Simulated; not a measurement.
# Cost against accuracy in the optics of MgBr2 (model structure)

Aim: to see which settings the spectrum of MgBr2 (model structure) depends on, and what each costs. The structure is a model built here, which may or may not match a known phase.

Program: an electronic-structure code. Level of theory: DFT, PBE, plane-wave PAW, default files, scalar-relativistic, independent-particle optical response without local fields. Results are calculated unless marked as measured.

## 1. Starting point

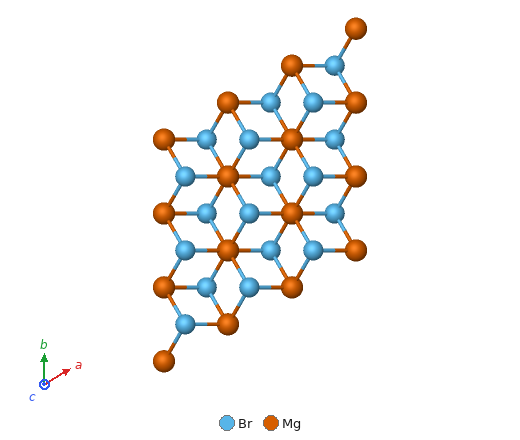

The cell as given, from above (bromine blue, magnesium orange). 3×3×1 cells are drawn. Some periodic images of atoms are drawn too.

The cell holds 3 atoms: 2 Br and 1 Mg. Its edges and angles: a = 3.893 Å, b = 3.893 Å, c = 29.846 Å, α = 90.0°, β = 90.0°, γ = 60.0°. All Mn replaced by Mg in a single layer of MnBr2. Vacuum lies along c. The height across the vacuum is the one that the program set for its solve, not the one typed.

## 2. Relaxation

Spectra hang on bond lengths, so the cell is first brought to its minimum.

This step: DFT, PBE, plane-wave PAW, default files, scalar-relativistic, relaxation.

input.yaml

```yaml
crystal:
  lattice:
    - [3.89290179, 0.0, 0.0]
    - [1.94645089, 3.37135184, 0.0]
    - [0.0, 0.0, 19.00877751]
  atoms:
    - { symbol: Br, position: [0.66666667, 0.66666667, 0.42048234] }
    - { symbol: Br, position: [0.33333333, 0.33333333, 0.57951766] }
    - { symbol: Mg, position: [0.0, 0.0, 0.5] }
  periodic: [true, true, false]
kpoints:
  mp_grid: { grid: [8, 8, 1] }
scf:
  occupations: { method: fermi_dirac, width: 0.05 }
hamiltonian:
  xc: pbe
  pseudopotentials: { kind: paw }
output:
  forces: true
  stress: true
relax:
  f_tol: 0.02
  max_steps: 50
  cell: {}
```

Command:

```console
$ dft run input.yaml --threads 4 --pin off --max-ram 8192MiB --backend cpu --events-out ev --progress --plain --runs-dir out
```

Numbers of over 12 decimals in the logs are rounded to 6 here.

What it wrote:

```text
[...]
F+E_penalty+E_count = -7494.68650158 eV   max|allowed force component| = 2.022e-3 eV/Å   (the final SCF, on the basis selected at the relaxed cell)
  cell:  # Å, volume = 389.9488 Å³
    - [3.884136, 2.8802512643980797e-9, 0]
    - [1.942068, 3.363761, 0]
    - [0, 0, 29.846134]
  atoms:
    - { symbol: Br, position: [0.666667, 0.666667, 0.267955] }
    - { symbol: Br, position: [0.333333, 0.333333, 0.368937] }
    - { symbol: Mg, position: [0, 0, 0.318446] }
[key lines of the parts left out:]
SCF converged after 6 iterations
Free energy (F): -7494.686502 eV
Fermi energy:    -4.998268 eV
P = ½ c Tr σ = -0.0255 N/m
```

It took 5.7 s on 4 threads of Intel Xeon Platinum 8259CL at 2.50GHz (Skylake/Cascade Lake), shared host; peak memory 0.65 GiB.

With the open boundary the program solves in a cell lengthened to 29.8 Å along the normal; volumes below are of that cell.

Step by step:

```
step  energy less that of the first step (eV)  largest force component (eV/Å)  volume (Å³)
   1                                   0.0000                          0.0451       391.71
   2                                  -0.0002                          0.0396       391.09
   3                                  -0.0006                          0.0020       390.53
   4                                  -0.0006                          0.0020       389.95
  5*                                  -0.0006                          0.0020       389.95
```

Relaxation steps marked * repeat the geometry before them on a plane-wave basis chosen anew for their cell, so energy and pressure can jump there.

Forces are held to the 12 operations that the run works with; a distortion that breaks them can't arise in this run.

```
cell as run  before  after  change
      a (Å)   3.893  3.884  -0.2 %
      b (Å)   3.893  3.884  -0.2 %
```

The relaxed structure:

```xyz
3
Lattice="3.8841 0.0000 0.0000 1.9421 3.3638 0.0000 0.0000 0.0000 29.8461" Properties=species:S:1:pos:R:3
Br    3.8841    2.2425    7.9974
Br    1.9421    1.1213   11.0114
Mg    0.0000    0.0000    9.5044
```

The relaxation ends with a largest force component of 0.0020 eV/Å.

## 3. Spectrum

With the density converged, the vertical transitions are summed over the zone.

This step: DFT, PBE, plane-wave PAW, default files, scalar-relativistic, independent-particle optical response without local fields.

input.yaml

```yaml
crystal:
  lattice:
    - [3.8841361295, 2.9e-09, 0.0]
    - [1.9420680623, 3.3637605614, 0.0]
    - [0.0, 0.0, 18.01]
  atoms:
    - { symbol: Br, position: [0.6666666667, 0.6666666667, 0.4163261602] }
    - { symbol: Br, position: [0.3333333333, 0.3333333333, 0.5836738398] }
    - { symbol: Mg, position: [0.0, 0.0, 0.5] }
kpoints:
  mp_grid: { grid: [8, 8, 1] }
scf:
  occupations: { method: fixed }
hamiltonian:
  xc: pbe
  pseudopotentials: { kind: paw }
output:
  optics:
    e_range: [0, 20]
    de: 0.05
    sigma: 0.15
    nscf_kmesh: { grid: [15, 15, 1] }
    bands: { spectra_wanted_up_to: 20 }
```

What it wrote:

```text
[...]
Crystal: 3 atoms, lattice volume = 235.306 Å³
Basis set: ecut = 420 eV, 4693 PW (Γ)
Bands: 16, of which v1, the nominal top of the filled ones, is band 12 counted from 1 (11 counted from 0)
[...]
k-points: 10 of 64
[...]
SCF 1 converged in 8 iterations: F = -7494.686542 eV  dr2 = 1.06e-12
[...]
SCF converged after 8 iterations
Free energy (F): -7494.686542 eV
[...]
Fermi energy:    -4.053274 eV
[...]
(head of the table of spectra)
# eps_inf(xx yy zz) = 1.990711 1.990711 1.896932
# eps_inf_bands = all
# eps_inf_summed_bands(xx yy zz) = 1.984810 1.984810 1.891051
# eps_inf_completed(xx yy zz) = 1.990711 1.990711 1.896932
# k_sum = mesh_cells
# eps2_relative_error = 0.0005
# eps_inf_relative_error = 0.0041
# f_sum_n_eff(xx yy zz) = 16.315374 16.315374 16.315763 of n_electrons = 24.000000
# f_sum_n_eff_momentum_only(xx yy zz) = 15.830596 15.830596 15.872310
# n_bands = 79
# n_bands_set_by = photon_energy
# valid_up_to_ev = 26.586273
# evaluated_top_ev = 104.950000
# all_electron_strengths = true
# band_completion = completed
# lanczos_steps = 5
# wanted_up_to_ev = 20.000000
# change_inside_cells = 0.0003 (estimated)
```

Elapsed: 19 s, on 4 threads; peak memory 1.4 GiB.

Numbers from this step:

```
static polarisability along x                         : 1.420 Å
onset (0.5 % absorbance, or the direct gap if higher) : 4.765 eV
strongest absorbance peak                             : 9.899 eV
peak absorbance                                       : 18.76 %
least direct gap on the mesh                          : 4.765 eV
bands summed                                          : 79
spectra valid up to                                   : 26.59 eV
program's estimate of the k-sum error in Im epsilon   : 0.05 %
electrons in the f-sum                                : 16.32
```

The absorbance of the free sheet, E ∥ x or y has structure finer than the step of the table below, so its rows give means over 1 eV, whole bins alone (the curve runs from 0 to 20 eV). Peaks (eV: height): 7.2: 17.6, 8.6: 15.8, 9.2: 16.4, 9.9: 18.8.

Table of absorbance of the free sheet, E ∥ x or y by photon energy; means over each step:

```
photon energy (eV)  absorbance of the free sheet, E ∥ x or y (%)
                 4                                        6.2e-4
                 5                                          1.77
                 6                                          3.63
                 7                                          15.0
                 8                                          12.0
                 9                                          14.8
                10                                          15.5
                11                                          7.12
                12                                          6.72
                13                                          5.79
                14                                          3.34
                15                                          3.34
                16                                          2.89
                17                                          3.30
                18                                          2.76
                19                                          2.76
```

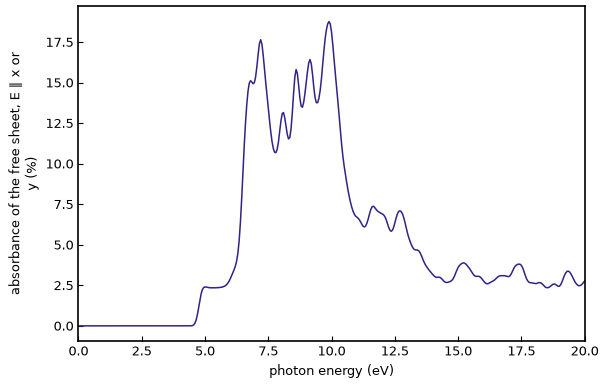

Absorbance of the free sheet, E ∥ x or y, plotted against photon energy.

## 4. Functional LDA

Another local or semilocal functional on the same cell shows how much of the result is the choice of functional.

This step: DFT, LDA, plane-wave PAW, default files, scalar-relativistic, independent-particle optical response without local fields.

Edit input.yaml of step 3 so:

```diff
@@ -14,3 +14,3 @@
 hamiltonian:
-  xc: pbe
+  xc: lda
   pseudopotentials: { kind: paw }
```

What it wrote:

```text
[...]
Crystal: 3 atoms, lattice volume = 235.306 Å³
Basis set: ecut = 420 eV, 4693 PW (Γ)
Bands: 16, of which v1, the nominal top of the filled ones, is band 12 counted from 1 (11 counted from 0)
[...]
k-points: 10 of 64
[...]
SCF 1 converged in 9 iterations: F = -7293.705750 eV  dr2 = 1.96e-12
[...]
SCF converged after 9 iterations
Free energy (F): -7293.705750 eV
[...]
Fermi energy:    -4.265068 eV
[...]
(head of the table of spectra)
# eps_inf(xx yy zz) = 2.043589 2.043589 1.923168
# eps_inf_bands = all
# eps_inf_summed_bands(xx yy zz) = 2.037703 2.037703 1.917319
# eps_inf_completed(xx yy zz) = 2.043589 2.043589 1.923168
# k_sum = mesh_cells
# eps2_relative_error = 0.0006
# eps_inf_relative_error = 0.0041
# f_sum_n_eff(xx yy zz) = 16.339025 16.339025 16.340525 of n_electrons = 24.000000
# f_sum_n_eff_momentum_only(xx yy zz) = 15.836674 15.836674 15.887572
# n_bands = 79
# n_bands_set_by = photon_energy
# valid_up_to_ev = 26.633909
# evaluated_top_ev = 104.250000
# all_electron_strengths = true
# band_completion = completed
# lanczos_steps = 5
# wanted_up_to_ev = 20.000000
# change_inside_cells = 0.0003 (estimated)
```

Elapsed: 18 s, on 4 threads; peak memory 1.3 GiB.

This step gave:

| Property | Result |
| --- | --- |
| static polarisability along x | 1.496 Å |
| onset (0.5 % absorbance, or the direct gap if higher) | 4.514 eV |
| strongest absorbance peak | 6.988 eV |
| peak absorbance | 18.31 % |
| least direct gap on the mesh | 4.514 eV |
| spectra valid up to | 26.63 eV |
| program's estimate of the k-sum error in Im epsilon | 0.06 % |
| electrons in the f-sum | 16.34 |

The absorbance of the free sheet has structure finer than the step of the table below, so its rows give means over 1 eV, whole bins alone (the curve runs from 0 to 20 eV). Peaks (eV: height): base run 7.2: 17.6, 8.6: 15.8, 9.2: 16.4, 9.9: 18.8; functional LDA 7.0: 18.3, 8.0: 13.3, 8.5: 15.9, 9.1: 17.4, 9.8: 17.1.

The runs together. The absorbance of the free sheet by photon energy; means over each step:

```
photon energy (eV)  base run (%)  functional LDA (%)
                 3             0                   0
                 4        6.2e-4              0.0954
                 5          1.77                2.32
                 6          3.63                5.82
                 7          15.0                15.2
                 8          12.0                12.0
                 9          14.8                15.0
                10          15.5                14.2
                11          7.12                6.60
                12          6.72                6.39
                13          5.79                5.34
                14          3.34                3.10
                15          3.34                3.20
                16          2.89                2.71
                17          3.30                3.24
                18          2.76                2.71
                19          2.76                2.68
```

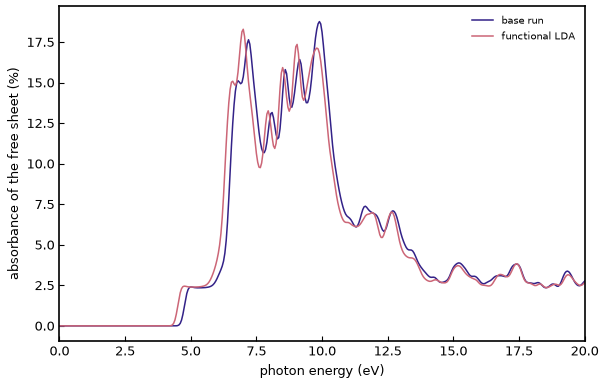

Absorbance of the free sheet, plotted against photon energy.

The static polarisability goes from 1.42 to 1.50 Å, the least direct gap goes from 4.76 to 4.51 eV, the onset goes from 4.76 to 4.51 eV and the strongest peak, at 9.90 eV before, now lies at 6.99 eV (another peak of like height takes the lead), at about the same cost.

## 5. Results

```json
{
 "static polarisability along x": "1.42 Å",
 "onset (0.5 % absorbance, or the direct gap if higher)": "4.76 eV",
 "strongest absorbance peak": "9.90 eV",
 "peak absorbance": "18.8 %"
}
```

**Reading.** The static polarisability moves in “functional LDA” (+5 %). Lines 0.15 eV wide carry a tail of absorption under the direct gap, past the threshold already at 4.67 eV. Excitons and phonon-assisted transitions are missing, and so are local fields; PBE gaps are as a rule too small, which pulls the onset down and the polarisability up. In the base run ε includes the program's bounded estimate of what the bands above those summed add. In the base run the cell is 18.0 Å high, and the in-plane polarisability is (ε − 1) times that height over 4π; a run in another cell uses its own height.

[Logs are printed without paths, hosts, clocks, repeated set-up lines and the standing remarks that a program may print on its own settings, such as how far it seeks lower states.]

[Hosts, paths, dates, database ids (printed as entryN), source tags and the programs' standing remarks are cut or masked in the printed files.]
